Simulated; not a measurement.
## KHgF3 (charge +0.2): single-point calculation

KHgF3 (Cmmm, 5 atoms in the cell, total charge +0.2), computed with DFT PBE, scalar-relativistic, plane waves, PAW, no spin polarisation.

The structure derives from an entry of the Crystallography Open Database. Figures and captions count atoms from 1; the log counts them from 0 in places.

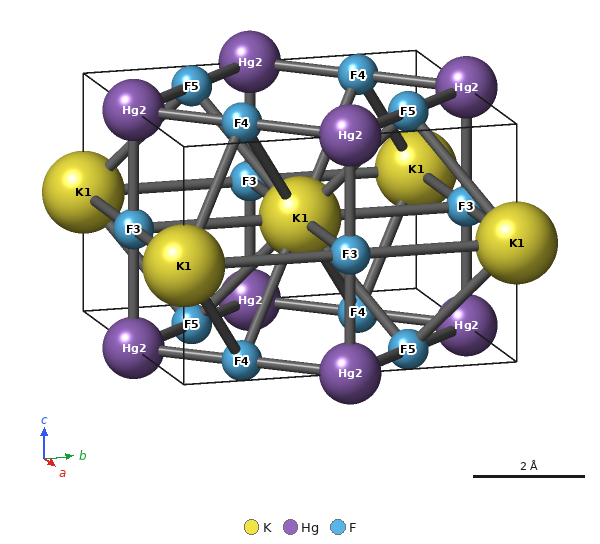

**Figure 1.** The structure (ball-and-stick view of the cell 2 times as large as that of the calculation, set on its symmetry axes, seen slightly off an axis; atoms are numbered from 1 in the order of the input).

**Input file**
```yaml
crystal:
  lattice:
    - [3.1, -3.14, 0.0]
    - [3.1, 3.14, 0.0]
    - [0.0, 0.0, 4.405]
  atoms:
    - { symbol: K, position: [0.0, 0.0, 0.5] }
    - { symbol: Hg, position: [0.5, 0.5, 0.0] }
    - { symbol: F, position: [0.5, 0.5, 0.5] }
    - { symbol: F, position: [0.5, 0.0, 0.0] }
    - { symbol: F, position: [0.0, 0.5, 0.0] }
total_charge: 0.2
basis:
  ecutwfc: 420
  fft_grid_basis: typed
kpoints:
  mp_grid: { grid: [6, 6, 6] }
hamiltonian:
  xc: pbe
  pseudopotentials: { kind: paw }
scf:
  occupations: { method: gaussian, width: 0.05 }
output:
  forces: true
  stress: true
  eigenvalues: true
  bader: true
  write_density: true
  volumetric_format: npy
```

Hardware: 2 threads of Arm Neoverse N1, 98 GiB of memory available, shared host.

Run as:
```bash
dft run input.yaml --threads 2 --pin off --max-ram 4096MiB --backend cpu --events-out ev --progress --plain --runs-dir out
```

**Log**
```
Engine: dft, aarch64-unknown-linux-gnu
Pseudopotentials: kind: paw
Pseudopotential: K, paw, valence charge 9, recommended cutoff 420 eV (normal), K.paw
Pseudopotential: Hg, paw, valence charge 20, recommended cutoff 420 eV (normal), Hg.paw
Pseudopotential: F, paw, valence charge 7, recommended cutoff 420 eV (normal), F.paw
Functional definition: PBE
  parameter kappa = 0.804
  parameter beta = 0.06672455060314922
  exchange = pbe_x(kappa = kappa, mu = beta*pi^2/3)
  correlation = pbe_c(beta = beta)
Crystal: 5 atoms, lattice volume = 85.757 Å³
Basis set: ecut = 420 eV, 1723 PW (Γ), exchange–correlation on 60×60×60 points (8 copies of the dense FFT grid, shifted against one another)
Bands: 30, of which v1, the nominal top of the filled ones, is band 25 counted from 1 (24 counted from 0)
Symmetry: 8 space group operations
Space group: Cmmm (ITA 65), of the structure as read, at distance tolerance 4.4e-5 Å
k-points: 52 of 216
Non-local potential: K, projectors of the file, l = 0: 3, l = 1: 2, l = 2: 2
Non-local potential: Hg, projectors of the file, l = 0: 3, l = 1: 2, l = 2: 2, l = 3: 1
Non-local potential: F, projectors of the file, l = 0: 2, l = 1: 2, l = 2: 1
PAW form: soft (Blöchl's): semilocal exchange-correlation on the pseudo side does not see the compensation charge
PAW one-centre angular grid: K, 110 points (default); XC on 64 Gauss nodes
PAW one-centre angular grid: Hg, 590 points (default); XC on 64 Gauss nodes
PAW one-centre angular grid: F, 110 points (default); XC on 64 Gauss nodes
Initial density: superposition of atomic densities (neutral atoms scaled as one to the charged cell's electrons: chi_scale 0, normalization atom), corrected by the library's trained network
Initial wavefunctions: pseudopotential atomic-orbital guess
Functional: x = pbe(κ = 0.804, μ = 0.2195149727645171), c = pbe(β = 0.06672455060314922)
SCF iter   1: F=—  HF=-17778.555236 eV  |F-HF|=—  |Δ(HF+E_count)|=         —  Δρ=1.11e-2  dr2=5.48e-2  ethr=1.77e-3  ⟨swp⟩=6.2  Hψ=6565  notcnv=0
preconditioner: auto → LDOS  [insulator: Δε(μ)=0.281 eV  Ē_g=15.947 eV  σ=0.050 eV  W_gap=0.55  n_scr=26 (ndim 8)  ℏωp=25.9 eV  f_vac=0.169  D(μ)=1.21/eV (n_scr^D=6)  ε∞_Penn≈3.6  β→1.0]
SCF iter   2: F=—  HF=-17778.565435 eV  |F-HF|=—  |Δ(HF+E_count)|=   1.02e-2  Δρ=1.28e-2  dr2=8.32e-2  ethr=1.10e-4  ⟨swp⟩=2.2  Hψ=3490  notcnv=0  defer=54
SCF iter   3: F=—  HF=-17778.538587 eV  |F-HF|=—  |Δ(HF+E_count)|=   2.68e-2  Δρ=1.56e-3  dr2=1.47e-3  ethr=1.10e-4  ⟨swp⟩=2.0  Hψ=2754  notcnv=0  defer=54
SCF iter   4: F=—  HF=-17778.538269 eV  |F-HF|=—  |Δ(HF+E_count)|=   3.18e-4  Δρ=7.99e-4  dr2=4.32e-4  ethr=2.94e-6  ⟨swp⟩=2.0  Hψ=2785  notcnv=0  defer=2
automatic band count: iteration 4 solves 29 bands in place of 30: the levels show a gap, and the empty bands left out lie too high to hold charge; the band table lists the bands solved (type scf.n_extra_bands for more)
SCF iter   5: F=—  HF=-17778.538197 eV  |F-HF|=—  |Δ(HF+E_count)|=   7.16e-5  Δρ=4.28e-4  dr2=1.25e-4  ethr=8.68e-7  ⟨swp⟩=2.0  Hψ=1694  notcnv=0  defer=2
SCF iter   6: F=—  HF=-17778.538177 eV  |F-HF|=—  |Δ(HF+E_count)|=   2.02e-5  Δρ=1.06e-4  dr2=7.05e-6  ethr=2.51e-7  ⟨swp⟩=2.2  Hψ=2168  notcnv=0  defer=2
SCF iter   7: F=—  HF=-17778.538511 eV  |F-HF|=—  |Δ(HF+E_count)|=   3.34e-4  Δρ=2.54e-5  dr2=1.77e-7  ethr=1.42e-8  ⟨swp⟩=2.0  Hψ=2746  notcnv=0  defer=2
SCF iter   8: F=-17778.538511 eV  HF=-17778.538511 eV  |F-HF|=5.91e-9  |Δ(HF+E_count)|=   1.44e-7  Δρ=6.33e-6  dr2=1.49e-8  ethr=2.01e-10  ⟨swp⟩=5.3  Hψ=5911  notcnv=0
SCF 1 converged in 8 iterations: F = -17778.538511 eV  dr2 = 1.49e-8
  greatest PAW one-centre occupation: 1.000 electrons in one spin orbital (limit 2), on the Hg atom at site 1 (counted from 0), in its partial waves of l = 0
SCF converged after 8 iterations
Free energy (F): -17778.538511 eV
Harris-Foulkes:  -17778.538511 eV  (|F-HF|=5.91e-9)
Internal energy: -17778.536999 eV  (E = F + TS)
E sigma→0 (E₀):  -17778.537755 eV
Entropy (-TS):   -0.001512 eV (-0.302 meV/atom)
Fermi energy:    5.215495 eV
--- Per-component energies (eV) ---
  E_band       = -690.992150
  E_kinetic    = 1473.558175
  E_local      = -5904.010795  (includes V_loc(G=0)·N_el)
  E_nonlocal   = 309.521158
  E_hartree    = 2413.021905
  E_xc         = -592.255935
  E_vxc        = -730.410871  (∫ρ·V_xc dr)
  E_paw        = -11327.177351  (= ΣΔE_a)
  E_vpaw       = -665.697930  (= ΣTr[D̂ρ^β])
  E_aug_tail   = 0.006737  (compensation charges beyond the density's cutoff)
  E_ewald      = -4151.200895
  E_smearing   = -0.001512  (= −TS)
  E_closure    = 0.000000  (closes the sum)
  E_deformation_potential = 2.596489  (in the stress; not in F)
  Σ components = -17778.538511   (vs F -17778.538511, Δ=0.00e0)
--- Forces (eV/Å), atoms counted from 1 ---
  atom   1  K      0.00000000     0.00000000     0.00000000
  atom   2  Hg    -0.00000000     0.00000000     0.00000000
  atom   3  F      0.00000000     0.00000000     0.00000000
  atom   4  F      0.00000000     0.00000000     0.00000000
  atom   5  F      0.00000000     0.00000000     0.00000000
  max |Σ_I F_I| component: 4.42e-29 eV/Å
--- Stress (GPa, compression-positive) ---
        6.680948       0.000000       0.000000
        0.000000       6.506248       0.000000
        0.000000       0.000000       6.726251
  P = ⅓ Tr σ = 6.6378 GPa (66.378 kbar)
--- Band table (eV; the first three rows and the last of 52) ---
  k-point 0: bands = ["-107.2846", "-55.8301", "-55.8286", "-55.8260", "-22.9687", "-16.7511", "-16.4639", "-16.4479", "-6.4387", "-6.4359", "-6.4351", "0.6204", "0.6254", "0.6259", "0.8033", "0.8096", "0.8352", "1.2618", "1.2639", "2.4663", "2.4746", "2.4856", "2.4890", "2.4985", "2.5233", "6.1442", "12.3778", "12.9497", "12.9541"]
  k-point 1: bands = ["-107.2846", "-55.8302", "-55.8286", "-55.8260", "-22.9674", "-16.7258", "-16.4627", "-16.4472", "-6.4410", "-6.4356", "-6.4319", "-0.3114", "0.4456", "0.4478", "0.6270", "0.8762", "0.8988", "1.2625", "1.9271", "2.4595", "2.4600", "2.5122", "2.6320", "2.6385", "2.6883", "6.7079", "12.3911", "13.1092", "13.1606"]
  k-point 2: bands = ["-107.2846", "-55.8303", "-55.8286", "-55.8260", "-22.9648", "-16.6769", "-16.4577", "-16.4460", "-6.4512", "-6.4293", "-6.4255", "-1.3247", "0.2187", "0.2213", "0.6303", "0.9121", "0.9351", "1.2638", "1.9695", "2.4017", "2.4382", "2.4924", "2.9148", "2.9210", "3.1240", "8.0380", "11.9528", "13.4379", "14.0845"]
  k-point 51: bands = ["-107.2846", "-55.8304", "-55.8289", "-55.8263", "-22.9562", "-16.4507", "-16.4326", "-16.4220", "-6.5027", "-6.5021", "-6.5009", "-1.7407", "-1.7176", "-1.4747", "-0.3143", "-0.3040", "-0.2983", "2.8770", "2.8825", "2.8876", "3.1078", "3.1100", "3.1101", "5.4958", "5.5071", "11.6773", "12.2001", "12.2371", "12.2697"]
--- Bader charges: 5 sites ---
  site symbol  charge [e]  shift [e]
     0      K      0.9143     0.0000
     1     Hg      1.3445     0.0034
     2      F     -0.6854     0.0011
     3      F     -0.6867     0.0011
     4      F     -0.6867     0.0011
  estimated error of the sums over rays = 2.5e-4 e
```

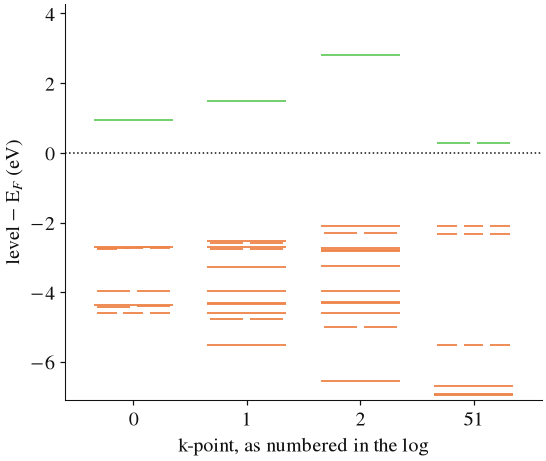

**Figure 2.** Kohn–Sham levels near the Fermi level (dotted) at the few k-points that the log prints; levels within 0.02 eV of each other stand side by side. The system is metallic on the full mesh.

**Summary**

```csv
quantity,value
outcome,converged
space group (tolerance 0.01 Å),Cmmm (65)
electrons treated,49.800
free energy,−17778.5385 eV
Fermi energy,5.215 eV
gap on the k-point mesh,none (metallic)
pressure,6.64 GPa
largest force (length of the vector),under 0.001 eV/Å
wall time,28 s (CPU time 55 s)
peak memory,0.41 GiB
```

Spin–orbit coupling is left out, which matters for Hg.
